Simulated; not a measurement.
## Field-gradient calculation, with input and output: BN

- system: BN (P6₃/mmc, 4 atoms in the cell)
- method: DFT, r2SCAN, plane-wave PAW, default files, scalar-relativistic, no spin polarisation

The structure derives from an entry of the Crystallography Open Database. It belongs to a series of runs on one base structure; here: functional r2SCAN. Figures and captions count atoms from 1; the log counts them from 0 in places.

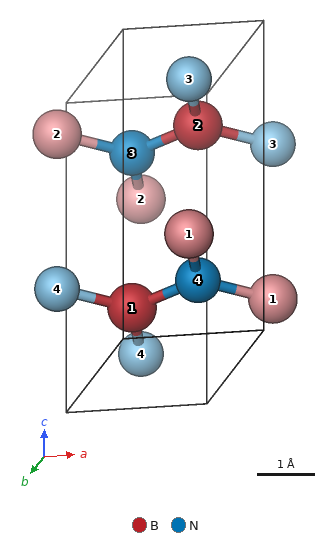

The structure as given in the input (ball-and-stick view of the cell of the calculation, seen at an oblique angle; neighbours outside the cell are drawn fainter; atoms are numbered from 1 in the order of the input).

Results in brief

- outcome: converged
- space group (tolerance 0.01 Å): P6₃/mmc (194)
- electrons treated: 16
- free energy: −1088.2452 eV
- Fermi energy: 6.991 eV
- gap on the k-point mesh: 4.87 eV
- pressure: 1.13 GPa
- field gradient V_zz (10²¹ V/m²): B 2.96, B 2.96, N −0.32, N −0.32
- largest force (length of the vector): under 0.001 eV/Å
- hardware: 1 thread of Arm Neoverse V2, 24 GiB of memory available, shared host
- wall time: 7.4 s
- peak memory: 0.41 GiB

Input
```yaml
crystal:
  lattice:
    - [2.49824, 0.0, 0.0]
    - [-1.24912, 2.1635393048, 0.0]
    - [0.0, 0.0, 6.6357]
  atoms:
    - { symbol: B, position: [0.3333333333, 0.6666666667, 0.25] }
    - { symbol: B, position: [0.6666666667, 0.3333333333, 0.75] }
    - { symbol: "N", position: [0.3333333333, 0.6666666667, 0.75] }
    - { symbol: "N", position: [0.6666666667, 0.3333333333, 0.25] }
kpoints:
  mp_grid: { grid: [15, 15, 5] }
scf:
  occupations: { method: fermi_dirac, width: 0.01 }
hamiltonian:
  xc: r2scan
  pseudopotentials: { kind: paw }
output:
  forces: true
  stress: true
  populations: true
  efg:
    quadrupole_moments_barn: { B: 0.04059, "N": 0.02044 }
    contact_densities: true
  write_density: true
  write_potential: true
  elf: true
  volumetric_format: npy
```

Run as:
```bash
dft run input.yaml --threads 1 --pin off --max-ram 3072MiB --backend cpu --events-out ev --progress --plain --runs-dir out
```

Output
```
Engine: dft, aarch64-unknown-linux-gnu
Pseudopotentials: kind: paw
Pseudopotential: B, paw, valence charge 3, recommended cutoff 500 eV (meta_gga), B.paw
Pseudopotential: N, paw, valence charge 5, recommended cutoff 500 eV (meta_gga), N.paw
Functional definition: r2SCAN
  parameter k0 = 0.174
  parameter k1 = 0.065
  parameter a1 = 4.9479
  exchange = r2scan_x(k0 = k0, k1 = k1, a1 = a1)
  correlation = r2scan_c
Crystal: 4 atoms, lattice volume = 35.866 Å³
Basis set: ecut = 500 eV, 883 PW (Γ), exchange–correlation on 80×80×200 points (64 copies of the dense FFT grid, shifted against one another)
Bands: 12, of which v1, the nominal top of the filled ones, is band 8 counted from 1 (7 counted from 0)
Symmetry: 24 space group operations
Space group: P63/mmc (ITA 194), of the structure as read, at distance tolerance 3.3e-5 Å
k-points: 81 of 1125
Non-local potential: B, projectors of the file, l = 0: 2, l = 1: 2, l = 2: 1
Non-local potential: N, projectors of the file, l = 0: 2, l = 1: 2, l = 2: 1
PAW form: soft (Blöchl's): semilocal exchange-correlation on the pseudo side does not see the compensation charge
PAW frozen core: B, regenerated for the run's functional (the file was generated under x = pbe(κ = 0.804, μ = 0.2195149727645171), c = pbe(β = 0.06672455060314922))
PAW frozen core: N, regenerated for the run's functional (the file was generated under x = pbe(κ = 0.804, μ = 0.2195149727645171), c = pbe(β = 0.06672455060314922))
PAW one-centre angular grid: B, 302 points (default); XC on 160 Gauss nodes
PAW one-centre angular grid: N, 302 points (default); XC on 160 Gauss nodes
Initial density: superposition of atomic densities (neutral atoms: chi_scale 0, normalization atom), corrected by the library's trained network
Initial wavefunctions: pseudopotential atomic-orbital guess
Functional: x = r2scan, c = r2scan; τ floored in thin density (d = 2e-4 eV/Å³)
SCF iter   1: F=—  HF=-1088.114517 eV  |F-HF|=—  |Δ(HF+E_count)|=         —  Δρ=8.67e-3  dr2=1.97e-2  dr2_τ=6.99e-1  ethr=1.77e-3  ⟨swp⟩=6.3  Hψ=6241  notcnv=0
preconditioner: auto → none  [insulator: Δε(μ)=4.892 eV  Ē_g=16.909 eV  σ=0.010 eV  W_gap=1.00  n_scr=4 (ndim 8)  ℏωp=24.8 eV  f_vac=0.022  D(μ)=0.00/eV (n_scr^D=0)  ε∞_Penn≈3.2]
SCF iter   2: F=—  HF=-1088.245504 eV  |F-HF|=—  |Δ(HF+E_count)|=   1.31e-1  Δρ=5.14e-3  dr2=4.15e-3  dr2_τ=3.07e-4  ethr=1.23e-4  ⟨swp⟩=2.8  Hψ=2700  notcnv=0
SCF iter   3: F=—  HF=-1088.245235 eV  |F-HF|=—  |Δ(HF+E_count)|=   2.68e-4  Δρ=8.92e-4  dr2=2.06e-4  dr2_τ=1.03e-4  ethr=2.60e-5  ⟨swp⟩=3.0  Hψ=1942  notcnv=0
SCF iter   4: F=—  HF=-1088.245219 eV  |F-HF|=—  |Δ(HF+E_count)|=   1.64e-5  Δρ=2.82e-4  dr2=1.99e-5  dr2_τ=1.71e-6  ethr=1.29e-6  ⟨swp⟩=2.0  Hψ=1712  notcnv=0
SCF iter   5: F=—  HF=-1088.245214 eV  |F-HF|=—  |Δ(HF+E_count)|=   5.22e-6  Δρ=1.03e-4  dr2=2.25e-6  dr2_τ=2.25e-7  ethr=1.25e-7  ⟨swp⟩=2.0  Hψ=1578  notcnv=0
SCF iter   6: F=—  HF=-1088.245214 eV  |F-HF|=—  |Δ(HF+E_count)|=   6.36e-7  Δρ=4.05e-5  dr2=3.95e-7  dr2_τ=8.63e-9  ethr=1.41e-8  ⟨swp⟩=2.0  Hψ=1458  notcnv=0
SCF iter   7: F=-1088.245214 eV  HF=-1088.245214 eV  |F-HF|=2.44e-10  |Δ(HF+E_count)|=   3.97e-8  Δρ=5.01e-6  dr2=4.54e-9  dr2_τ=3.48e-10  ethr=6.25e-10  ⟨swp⟩=9.0  Hψ=6483  notcnv=0
SCF 1 converged in 7 iterations: F = -1088.245214 eV  dr2 = 4.54e-9
  greatest PAW one-centre occupation: 0.806 electrons in one spin orbital (limit 2), on the N atom at site 3 (counted from 0), in its partial waves of l = 0
```

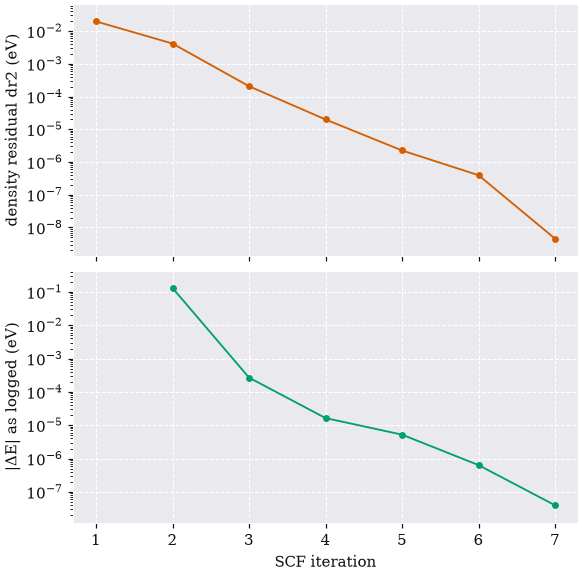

Convergence of the self-consistent field: density residual dr2 and size of the energy change against the SCF iteration. The residual falls at every step.

```
SCF converged after 7 iterations
Free energy (F): -1088.245214 eV
Harris-Foulkes:  -1088.245214 eV  (|F-HF|=2.44e-10)
Internal energy: -1088.245214 eV  (E = F + TS)
E sigma→0 (E₀):  -1088.245214 eV
Fermi energy:    6.991129 eV
--- Per-component energies (eV) ---
  E_band       = -47.239926
  E_kinetic    = 367.804915
  E_local      = -692.709745  (includes V_loc(G=0)·N_el)
  E_nonlocal   = 114.226133
  E_hartree    = 224.363198
  E_xc         = -182.173126
  E_vxc        = -252.615135  (∫ρ·V_xc dr)
  E_paw        = -419.729409  (= ΣΔE_a)
  E_vpaw       = -47.109426  (= ΣTr[D̂ρ^β])
  E_aug_tail   = 0.000041  (compensation charges beyond the density's cutoff)
  E_vtau       = 14.437546  (kinetic-family band-sum trace: ∫τ·v_τ [+ j·A + Jᵃ·Aᵃ] dr)
  E_ewald      = -499.931209
  E_core_change = -0.096013  (= ΣΔE_core)
  E_smearing   = -0.000000  (= −TS)
  E_closure    = -0.000000  (closes the sum)
  Σ components = -1088.245214   (vs F -1088.245214, Δ=0.00e0)
--- Forces (eV/Å), atoms counted from 1 ---
  atom   1  B      0.00000000    -0.00000000    -0.00000000
  atom   2  B      0.00000000     0.00000000     0.00000000
  atom   3  N      0.00000000    -0.00000000    -0.00000000
  atom   4  N      0.00000000     0.00000000     0.00000000
  max |Σ_I F_I| component: 2.96e-16 eV/Å
--- Stress (GPa, compression-positive) ---
        1.206979       0.000000       0.000000
       -0.000000       1.206979      -0.000000
        0.000000      -0.000000       0.971946
  P = ⅓ Tr σ = 1.1286 GPa (11.286 kbar)
--- PAW observables at the nuclei: V_zz in 10²¹ V/m², potentials from the cell's mean, atoms counted from 1 ---
  atom   1  B  V_zz =    +2.957669   η = 0.0000   by run symmetry: allowed   C_q = +2.9028 MHz
            electrostatic potential = -321.829038 V   contact ρ = 485.356403 e/Å³
  atom   2  B  V_zz =    +2.957669   η = 0.0000   by run symmetry: allowed   C_q = +2.9028 MHz
            electrostatic potential = -321.829038 V   contact ρ = 485.356403 e/Å³
  atom   3  N  V_zz =    -0.315732   η = 0.0000   by run symmetry: allowed   C_q = -0.1560 MHz
            electrostatic potential = -512.125149 V   contact ρ = 1407.796138 e/Å³
  atom   4  N  V_zz =    -0.315732   η = 0.0000   by run symmetry: allowed   C_q = -0.1560 MHz
            electrostatic potential = -512.125149 V   contact ρ = 1407.796138 e/Å³
--- Band table (eV; the first three rows and the last of 81) ---
  k-point 0: bands = ["-14.3085", "-14.0172", "-1.8971", "0.2859", "3.1819", "3.1819", "3.2207", "3.2207", "10.1619", "15.6317", "16.9534", "16.9534"]
  k-point 1: bands = ["-14.2822", "-14.0466", "-1.7250", "0.0240", "3.1856", "3.1856", "3.2169", "3.2169", "10.6428", "14.9381", "16.9657", "16.9657"]
  k-point 2: bands = ["-14.2118", "-14.1219", "-1.2481", "-0.5898", "3.1953", "3.1953", "3.2072", "3.2072", "11.8842", "13.4718", "16.9982", "16.9982"]
  k-point 80: bands = ["-10.3761", "-10.3761", "-3.6723", "-3.6216", "-2.9552", "-2.9552", "4.5157", "4.5157", "9.8574", "9.8574", "16.6283", "17.5828"]
--- Löwdin populations: 4 sites ---
  site symbol       q [e]
     0      B      2.5589
     1      B      2.5589
     2      N      5.3828
     3      N      5.3828
  spilling = 0.007282 (of n_electrons = 16.000000)
```

File populations.tsv
```
# site	symbol	l	j	q
# orbitals = lowdin
# n_electrons = 16.000000
# spilling = 0.007282
0	B	0_2S	-	0.617817
0	B	1_2P	-	1.941118
1	B	0_2S	-	0.617817
1	B	1_2P	-	1.941118
2	N	0_2S	-	1.160787
2	N	1_2P	-	4.222021
3	N	0_2S	-	1.160787
3	N	1_2P	-	4.222021
```

File rho_z.tsv
```
# z_ang	rho[e/angstrom^3]
# format = dft-planar-average/11
# lattice	2.498240000	0.000000000	0.000000000
# lattice	-1.249120000	2.163539305	0.000000000
# lattice	0.000000000	0.000000000	6.635700000
# sites	4
# site	5	0.000000000	1.442359537	1.658925000
# site	5	1.249120000	0.721179768	4.976775000
# site	7	0.000000000	1.442359537	4.976775000
# site	7	1.249120000	0.721179768	1.658925000
0.000000	3.041920e-2
0.132714	3.351237e-2
0.265428	4.346413e-2
0.398142	6.247949e-2
0.530856	9.437087e-2
0.663570	1.449747e-1
0.796284	2.228679e-1
0.928998	3.395313e-1
1.061712	5.063754e-1
1.194426	7.249081e-1
1.327140	9.631025e-1
1.459854	1.159467e0
1.592568	1.266014e0
1.725282	1.266014e0
1.857996	1.159467e0
1.990710	9.631025e-1
2.123424	7.249081e-1
2.256138	5.063754e-1
2.388852	3.395313e-1
2.521566	2.228679e-1
2.654280	1.449747e-1
2.786994	9.437087e-2
2.919708	6.247949e-2
3.052422	4.346413e-2
3.185136	3.351237e-2
3.317850	3.041920e-2
3.450564	3.351237e-2
3.583278	4.346413e-2
3.715992	6.247949e-2
3.848706	9.437087e-2
3.981420	1.449747e-1
4.114134	2.228679e-1
4.246848	3.395313e-1
4.379562	5.063754e-1
4.512276	7.249081e-1
4.644990	9.631025e-1
4.777704	1.159467e0
4.910418	1.266014e0
5.043132	1.266014e0
5.175846	1.159467e0
5.308560	9.631025e-1
5.441274	7.249081e-1
5.573988	5.063754e-1
5.706702	3.395313e-1
5.839416	2.228679e-1
5.972130	1.449747e-1
6.104844	9.437087e-2
6.237558	6.247949e-2
6.370272	4.346413e-2
6.502986	3.351237e-2
```

File v_z.tsv
```
# z_ang	v_es[eV]	v_tot[eV]
# format = dft-planar-average/11
# xc	r2scan
# density_cutoff_ev	2000
# datasets	B=:simpson_from_first_knot:soft:shift=0	N=:simpson_from_first_knot:soft:shift=0
# lattice	2.498240000	0.000000000	0.000000000
# lattice	-1.249120000	2.163539305	0.000000000
# lattice	0.000000000	0.000000000	6.635700000
# sites	4
# site	5	0.000000000	1.442359537	1.658925000
# site	5	1.249120000	0.721179768	4.976775000
# site	7	0.000000000	1.442359537	4.976775000
# site	7	1.249120000	0.721179768	1.658925000
0.000000	1.018867e1	4.615686e0
0.132714	1.013786e1	4.636504e0
0.265428	9.981703e0	4.942941e0
0.398142	9.680609e0	4.237762e0
0.530856	9.182740e0	2.401393e0
0.663570	8.363818e0	-3.299916e-2
0.796284	7.141947e0	-2.841231e0
0.928998	5.141693e0	-6.502995e0
1.061712	1.326254e0	-1.189120e1
1.194426	-4.290100e0	-1.900021e1
1.327140	-1.042176e1	-2.629545e1
1.459854	-1.550203e1	-3.218519e1
1.592568	-1.832512e1	-3.532449e1
1.725282	-1.832512e1	-3.532449e1
1.857996	-1.550203e1	-3.218519e1
1.990710	-1.042176e1	-2.629545e1
2.123424	-4.290100e0	-1.900021e1
2.256138	1.326254e0	-1.189120e1
2.388852	5.141693e0	-6.502995e0
2.521566	7.141947e0	-2.841231e0
2.654280	8.363818e0	-3.299916e-2
2.786994	9.182740e0	2.401393e0
2.919708	9.680609e0	4.237762e0
3.052422	9.981703e0	4.942941e0
3.185136	1.013786e1	4.636504e0
3.317850	1.018867e1	4.615686e0
3.450564	1.013786e1	4.636504e0
3.583278	9.981703e0	4.942941e0
3.715992	9.680609e0	4.237762e0
3.848706	9.182740e0	2.401393e0
3.981420	8.363818e0	-3.299916e-2
4.114134	7.141947e0	-2.841231e0
4.246848	5.141693e0	-6.502995e0
4.379562	1.326254e0	-1.189120e1
4.512276	-4.290100e0	-1.900021e1
4.644990	-1.042176e1	-2.629545e1
4.777704	-1.550203e1	-3.218519e1
4.910418	-1.832512e1	-3.532449e1
5.043132	-1.832512e1	-3.532449e1
5.175846	-1.550203e1	-3.218519e1
5.308560	-1.042176e1	-2.629545e1
5.441274	-4.290100e0	-1.900021e1
5.573988	1.326254e0	-1.189120e1
5.706702	5.141693e0	-6.502995e0
5.839416	7.141947e0	-2.841231e0
5.972130	8.363818e0	-3.299916e-2
6.104844	9.182740e0	2.401393e0
6.237558	9.680609e0	4.237762e0
6.370272	9.981703e0	4.942941e0
6.502986	1.013786e1	4.636504e0
```

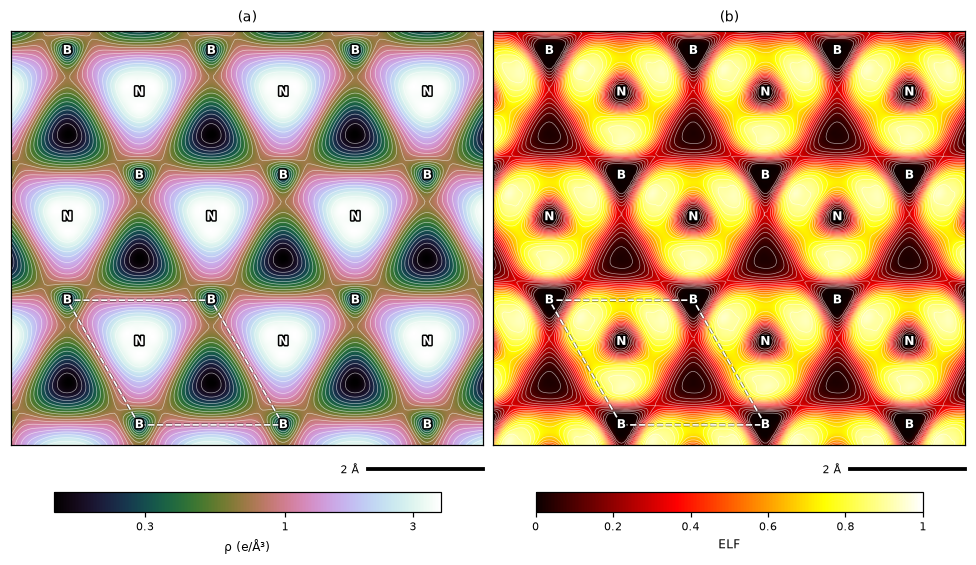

(a) valence electron density; (b) ELF on the (001) plane of the conventional cell. The section cuts through B and N sites. B–N (1.44 Å): ρ is about 1.9 e/Å³ halfway; the ELF peaks at about 0.95 between the atoms (a shared but strongly polarised pair). Away from the nuclei the density in this plane falls to 0.14 e/Å³ at its lowest. In a PAW calculation such maps are meaningful between the atoms, not at the nuclei.

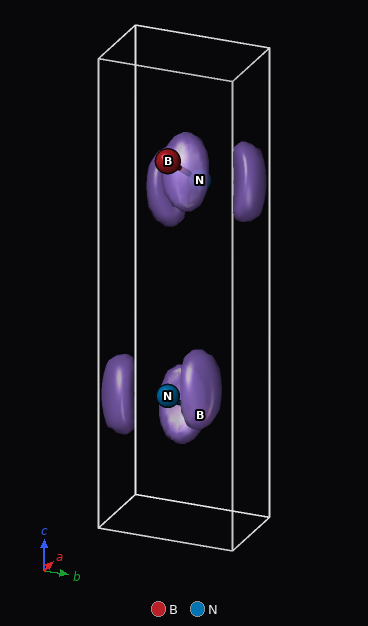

Isosurface of the electron localisation function at 0.85 (purple), seen at an oblique angle. Only the valence region is drawn (cores and ρ < 0.01 e/Å³ removed). Sticks mark near contacts. The outline is the cell set on symmetry axes. Profiles from the grid: B–N (1.44 Å): the ELF peaks at about 0.95 between the atoms (a polar covalent bond).
